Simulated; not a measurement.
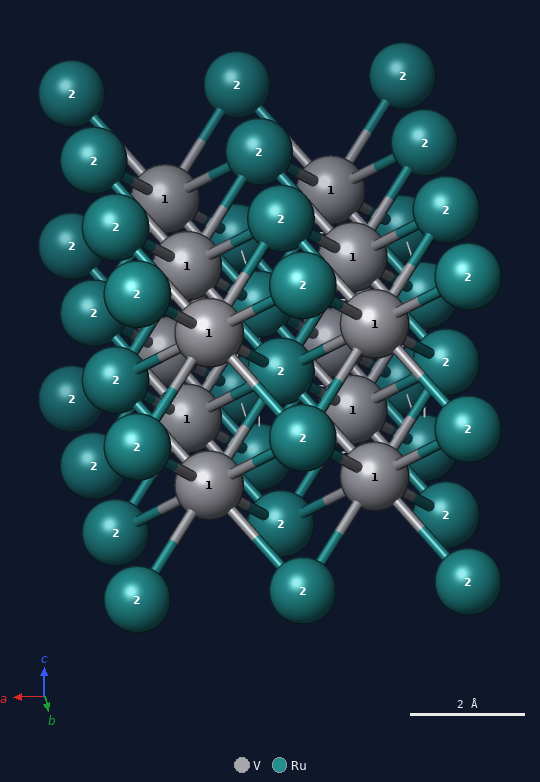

Figure 1. The input geometry (ball-and-stick view of the cell of the calculation, repeated 2 × 3 × 2, seen at an oblique angle; atoms are numbered from 1 in the order of the input). An atom can appear more than once, as a periodic image. Near neighbours in the periodic cell (some may lie outside the picture): V has 8 Ru at 2.56 Å; Ru has 8 V at 2.56 Å.

# Geometry relaxation, with input and output: VRu (part 1 of 2)

- system: VRu (Pm-3m, 2 atoms in the cell)
- method: DFT LDA, scalar-relativistic, plane waves, PAW, no spin polarisation

The structure derives from an entry of the Crystallography Open Database. It belongs to a series of runs on one base structure; here: relaxed at 3 GPa. Figures and captions count atoms from 1; the log counts them from 0 in places.

Input
```yaml
crystal:
  lattice:
    - [2.9513570816, 0.0, 0.0]
    - [0.0, 2.9513570816, 0.0]
    - [0.0, 0.0, 2.9513570816]
  atoms:
    - { symbol: V, position: [0.5, 0.5, 0.5] }
    - { symbol: Ru, position: [0.0, 0.0, 0.0] }
basis:
  ecutwfc: 420
kpoints:
  mp_grid: { grid: [14, 14, 14] }
hamiltonian:
  xc: lda
scf:
  occupations: { method: fermi_dirac, width: 0.15 }
output:
  forces: true
  stress: true
  eigenvalues: true
relax:
  adjacent_minimum: "off"
  f_tol: 0.001
  max_steps: 60
  cell: { stress_tol: 0.02, p_target: 3.0 }
```

Run on 1 thread of Arm Neoverse V1, 24 GiB of memory available, shared host.

Launched with:
```bash
dft run input.yaml --threads 1 --pin off --max-ram 3072MiB --backend cpu --events-out ev --progress --plain --runs-dir out
```

Output
```
Engine: dft, aarch64-unknown-linux-gnu
Pseudopotentials: kind: paw
Pseudopotential: V, paw, valence charge 13, recommended cutoff 420 eV (normal), V.paw
Pseudopotential: Ru, paw, valence charge 16, recommended cutoff 420 eV (normal), Ru.paw
Functional definition: SPW92
  exchange = slater_x
  correlation = pw_c
Crystal: 2 atoms, lattice volume = 25.708 Å³
Basis set: ecut = 420 eV, 485 PW (Γ)
Bands: 19, of which v1, the nominal top of the filled ones, is band 15 counted from 1 (14 counted from 0)
Symmetry: 48 space group operations
Space group: Pm-3m (ITA 221), of the structure as read, at distance tolerance 3.0e-5 Å
k-points: 120 of 2744
Non-local potential: V, projectors of the file, l = 0: 3, l = 1: 2, l = 2: 3, l = 3: 1
Non-local potential: Ru, projectors of the file, l = 0: 3, l = 1: 2, l = 2: 2, l = 3: 1
PAW form: soft (Blöchl's): semilocal exchange-correlation on the pseudo side does not see the compensation charge
PAW frozen core: V, regenerated for the run's functional, and the local potential with it (the file was generated under x = pbe(κ = 0.804, μ = 0.2195149727645171), c = pbe(β = 0.06672455060314922))
PAW frozen core: Ru, regenerated for the run's functional, and the local potential with it (the file was generated under x = pbe(κ = 0.804, μ = 0.2195149727645171), c = pbe(β = 0.06672455060314922))
PAW one-centre angular grid: V, 590 points (default); XC on 64 Gauss nodes
PAW one-centre angular grid: Ru, 590 points (default); XC on 64 Gauss nodes
Initial density: superposition of atomic densities (neutral atoms: chi_scale 0, normalization atom), corrected by the library's trained network
Initial wavefunctions: pseudopotential atomic-orbital guess
Functional: x = slater, c = lda
SCF iter   1: F=—  HF=-8619.275797 eV  |F-HF|=—  |Δ(HF+E_count)|=         —  Δρ=9.89e-3  dr2=2.59e-2  ethr=1.77e-3  ⟨swp⟩=5.0  Hψ=9220  notcnv=0
preconditioner: auto → none  [metal: Δε(μ)=0.020 eV  Ē_g=4.819 eV  σ=0.150 eV  W_gap=0.03  n_scr=6 (ndim 8)  ℏωp=26.4 eV  f_vac=0.000  D(μ)=2.71/eV (n_scr^D=32)  sad-step TF]
SCF iter   2: F=—  HF=-8619.273767 eV  |F-HF|=—  |Δ(HF+E_count)|=   2.03e-3  Δρ=6.47e-3  dr2=1.52e-2  ethr=8.93e-5  ⟨swp⟩=1.6  Hψ=3306  notcnv=0
SCF iter   3: F=—  HF=-8619.272386 eV  |F-HF|=—  |Δ(HF+E_count)|=   1.38e-3  Δρ=1.85e-3  dr2=1.41e-3  ethr=5.23e-5  ⟨swp⟩=1.0  Hψ=2280  notcnv=0
SCF iter   4: F=—  HF=-8619.272273 eV  |F-HF|=—  |Δ(HF+E_count)|=   1.12e-4  Δρ=1.82e-4  dr2=5.56e-6  ethr=4.86e-6  ⟨swp⟩=1.1  Hψ=2291  notcnv=0
SCF iter   5: F=—  HF=-8619.272276 eV  |F-HF|=—  |Δ(HF+E_count)|=   2.83e-6  Δρ=1.90e-5  dr2=5.76e-8  ethr=1.92e-8  ⟨swp⟩=2.0  Hψ=4072  notcnv=0
SCF iter   6: F=-8619.272276 eV  HF=-8619.272276 eV  |F-HF|=1.34e-9  |Δ(HF+E_count)|=   4.25e-9  Δρ=2.65e-6  dr2=1.46e-9  ethr=1.99e-10  ⟨swp⟩=2.0  Hψ=8346  notcnv=0
SCF 1 converged in 6 iterations: F = -8619.272276 eV  dr2 = 1.46e-9
  greatest PAW one-centre occupation: 1.000 electrons in one spin orbital (limit 2), on the V atom at site 0 (counted from 0), in its partial waves of l = 0
relax step   1: F+E_penalty+E_count = -8619.27227633 eV  Δ(F+E_penalty+E_count) = +0.000e0 eV  max|allowed force component| = 4.010e-30 eV/Å  Δτ_max = 0.0000 Å  P = +0.001 GPa  Ω = 25.708 Å³  (6 SCF iters, dr2 threshold 1.00e-7 eV, accepted)
Crystal: 2 atoms, lattice volume = 25.326 Å³
Initial density: handed on by an earlier stage of this run
Initial wavefunctions: those handed on with the density
iter 1 solved again at ethr=4.94e-5 eV; its pass at ethr=3.10e-3 eV (dr2=1.43e-2 eV) is discarded
SCF iter   1: F=—  HF=-8619.268433 eV  |F-HF|=—  |Δ(HF+E_count)|=         —  Δρ=5.90e-3  dr2=1.40e-2  ethr=4.94e-5  ⟨swp⟩=1.0  Hψ=11621  notcnv=0
preconditioner: auto → none  [metal: Δε(μ)=0.016 eV  Ē_g=4.889 eV  σ=0.150 eV  W_gap=0.03  n_scr=6 (ndim 8)  ℏωp=26.6 eV  f_vac=0.000  D(μ)=2.68/eV (n_scr^D=32)]
SCF iter   2: F=—  HF=-8619.267441 eV  |F-HF|=—  |Δ(HF+E_count)|=   9.92e-4  Δρ=2.71e-3  dr2=2.75e-3  ethr=4.84e-5  ⟨swp⟩=1.0  Hψ=2280  notcnv=0
SCF iter   3: F=—  HF=-8619.267221 eV  |F-HF|=—  |Δ(HF+E_count)|=   2.20e-4  Δρ=6.14e-4  dr2=1.53e-4  ethr=9.47e-6  ⟨swp⟩=1.2  Hψ=2310  notcnv=0
SCF iter   4: F=—  HF=-8619.267199 eV  |F-HF|=—  |Δ(HF+E_count)|=   2.18e-5  Δρ=8.59e-5  dr2=6.94e-7  ethr=5.29e-7  ⟨swp⟩=2.1  Hψ=3316  notcnv=0
iter 5 did not close the SCF: its close was put off for the readings that it lacked (scf_convergence_deferred on its scf_iter line)
SCF iter   5: F=-8619.267199 eV  HF=-8619.267199 eV  |F-HF|=7.93e-9  |Δ(HF+E_count)|=   1.70e-7  Δρ=7.87e-6  dr2=9.60e-9  ethr=2.39e-9  ⟨swp⟩=2.0  Hψ=3520  notcnv=0
SCF iter   6: F=-8619.267199 eV  HF=-8619.267199 eV  |F-HF|=8.19e-11  |Δ(HF+E_count)|=   2.48e-9  Δρ=1.16e-6  dr2=1.60e-10  ethr=3.31e-11  ⟨swp⟩=1.4  Hψ=7091  notcnv=0
SCF 2 converged in 6 iterations: F = -8619.267199 eV  dr2 = 1.60e-10
relax step   2: F+E_penalty+E_count = -8619.26719876 eV  Δ(F+E_penalty+E_count) = +5.078e-3 eV  max|allowed force component| = 1.348e-30 eV/Å  Δτ_max = 0.0000 Å  P = +4.444 GPa  Ω = 25.326 Å³  energy of the carried Pulay correction = +1.420e-4 eV  (6 SCF iters, dr2 threshold 2.00e-7 eV, accepted)
Crystal: 2 atoms, lattice volume = 25.449 Å³
iter 1 solved again at ethr=5.21e-6 eV; its pass at ethr=3.10e-3 eV (dr2=1.51e-3 eV) is discarded
SCF iter   1: F=—  HF=-8619.270124 eV  |F-HF|=—  |Δ(HF+E_count)|=         —  Δρ=1.94e-3  dr2=1.52e-3  ethr=5.21e-6  ⟨swp⟩=1.6  Hψ=9571  notcnv=0
preconditioner: auto → none  [metal: Δε(μ)=0.019 eV  Ē_g=4.877 eV  σ=0.150 eV  W_gap=0.03  n_scr=6 (ndim 8)  ℏωp=26.5 eV  f_vac=0.000  D(μ)=2.72/eV (n_scr^D=32)]
SCF iter   2: F=—  HF=-8619.270020 eV  |F-HF|=—  |Δ(HF+E_count)|=   1.04e-4  Δρ=8.85e-4  dr2=2.97e-4  ethr=5.21e-6  ⟨swp⟩=1.0  Hψ=2280  notcnv=0
SCF iter   3: F=—  HF=-8619.269996 eV  |F-HF|=—  |Δ(HF+E_count)|=   2.35e-5  Δρ=1.95e-4  dr2=1.55e-5  ethr=1.02e-6  ⟨swp⟩=1.2  Hψ=2308  notcnv=0
SCF iter   4: F=—  HF=-8619.269991 eV  |F-HF|=—  |Δ(HF+E_count)|=   5.42e-6  Δρ=2.78e-5  dr2=7.55e-8  ethr=5.34e-8  ⟨swp⟩=2.2  Hψ=3018  notcnv=0
iter 5 did not close the SCF: its close was put off for the readings that it lacked (scf_convergence_deferred on its scf_iter line)
SCF iter   5: F=-8619.269991 eV  HF=-8619.269991 eV  |F-HF|=1.14e-9  |Δ(HF+E_count)|=   1.37e-8  Δρ=2.91e-6  dr2=1.34e-9  ethr=2.60e-10  ⟨swp⟩=2.0  Hψ=3641  notcnv=0
SCF iter   6: F=-8619.269991 eV  HF=-8619.269991 eV  |F-HF|=5.46e-11  |Δ(HF+E_count)|=  3.86e-10  Δρ=4.82e-7  dr2=6.56e-11  ethr=4.61e-12  ⟨swp⟩=1.0  Hψ=6809  notcnv=0
SCF 3 converged in 6 iterations: F = -8619.269991 eV  dr2 = 6.56e-11
relax step   3: F+E_penalty+E_count = -8619.26999091 eV  Δ(F+E_penalty+E_count) = -2.792e-3 eV  max|allowed force component| = 5.259e-30 eV/Å  Δτ_max = 0.0000 Å  P = +2.976 GPa  Ω = 25.449 Å³  energy of the carried Pulay correction = +9.609e-5 eV  (6 SCF iters, dr2 threshold 2.00e-7 eV, accepted)
Crystal: 2 atoms, lattice volume = 25.447 Å³
iter 1 solved again at ethr=1.45e-9 eV; its pass at ethr=3.10e-3 eV (dr2=4.21e-7 eV) is discarded
SCF iter   1: F=—  HF=-8619.269954 eV  |F-HF|=—  |Δ(HF+E_count)|=         —  Δρ=3.22e-5  dr2=4.21e-7  ethr=1.45e-9  ⟨swp⟩=1.6  Hψ=9481  notcnv=0
preconditioner: auto → none  [metal: Δε(μ)=0.020 eV  Ē_g=4.873 eV  σ=0.150 eV  W_gap=0.03  n_scr=6 (ndim 8)  ℏωp=26.5 eV  f_vac=0.000  D(μ)=2.71/eV (n_scr^D=32)]
SCF iter   2: F=—  HF=-8619.269954 eV  |F-HF|=—  |Δ(HF+E_count)|=   2.96e-8  Δρ=1.47e-5  dr2=8.18e-8  ethr=1.45e-9  ⟨swp⟩=1.0  Hψ=2280  notcnv=0
SCF iter   3: F=—  HF=-8619.269954 eV  |F-HF|=—  |Δ(HF+E_count)|=   6.55e-9  Δρ=3.26e-6  dr2=4.38e-9  ethr=2.82e-10  ⟨swp⟩=1.2  Hψ=2309  notcnv=0
iter 4 did not close the SCF: its close was put off for the readings that it lacked (scf_convergence_deferred on its scf_iter line)
SCF iter   4: F=-8619.269954 eV  HF=-8619.269954 eV  |F-HF|=7.28e-12  |Δ(HF+E_count)|=  4.67e-10  Δρ=4.63e-7  dr2=2.11e-11  ethr=1.51e-11  ⟨swp⟩=2.2  Hψ=3066  notcnv=0
iter 5 did not close the SCF: its close was put off for the readings that it lacked (scf_convergence_deferred on its scf_iter line)
SCF iter   5: F=-8619.269954 eV  HF=-8619.269954 eV  |F-HF|=1.82e-12  |Δ(HF+E_count)|=  5.46e-12  Δρ=5.06e-8  dr2=3.97e-13  ethr=1.00e-12  ⟨swp⟩=1.0  Hψ=2282  notcnv=0
iter 6 did not close the SCF: its close was put off for the readings that it lacked (scf_convergence_deferred on its scf_iter line)
SCF iter   6: F=-8619.269954 eV  HF=-8619.269954 eV  |F-HF|=0.00e0  |Δ(HF+E_count)|=    0.00e0  Δρ=9.94e-9  dr2=2.68e-14  ethr=1.00e-12  ⟨swp⟩=1.0  Hψ=2280  notcnv=0
iter 7 did not close the SCF: its close was put off for the readings that it lacked (scf_convergence_deferred on its scf_iter line)
SCF iter   7: F=-8619.269954 eV  HF=-8619.269954 eV  |F-HF|=1.82e-12  |Δ(HF+E_count)|=  1.82e-12  Δρ=2.52e-9  dr2=3.48e-16  ethr=1.00e-12  ⟨swp⟩=1.0  Hψ=2280  notcnv=0
SCF iter   8: F=-8619.269954 eV  HF=-8619.269954 eV  |F-HF|=1.82e-12  |Δ(HF+E_count)|=  3.64e-12  Δρ=8.88e-10  dr2=3.09e-17  ethr=1.00e-12  ⟨swp⟩=1.6  Hψ=5116  notcnv=0
SCF 4 converged in 8 iterations: F = -8619.269954 eV  dr2 = 3.09e-17
relax step   4: F+E_penalty+E_count = -8619.26995382 eV  Δ(F+E_penalty+E_count) = +3.709e-5 eV  max|allowed force component| = 1.085e-30 eV/Å  Δτ_max = 0.0000 Å  P = +3.000 GPa  Ω = 25.447 Å³  energy of the carried Pulay correction = +9.685e-5 eV  (8 SCF iters, dr2 threshold 1.46e-9 eV, accepted)
Initial wavefunctions: pseudopotential atomic-orbital guess (no wavefunctions were taken with the density)
iter 1 solved again at ethr=4.07e-9 eV; its pass at ethr=3.10e-3 eV (dr2=1.18e-6 eV) is discarded
```

Timing: the LDA cell relaxation behind this (2 atoms in its input) took 19 s (wall time) on one thread of Arm Neoverse V1. The machine was shared, so the time is rough. The program was a development build.
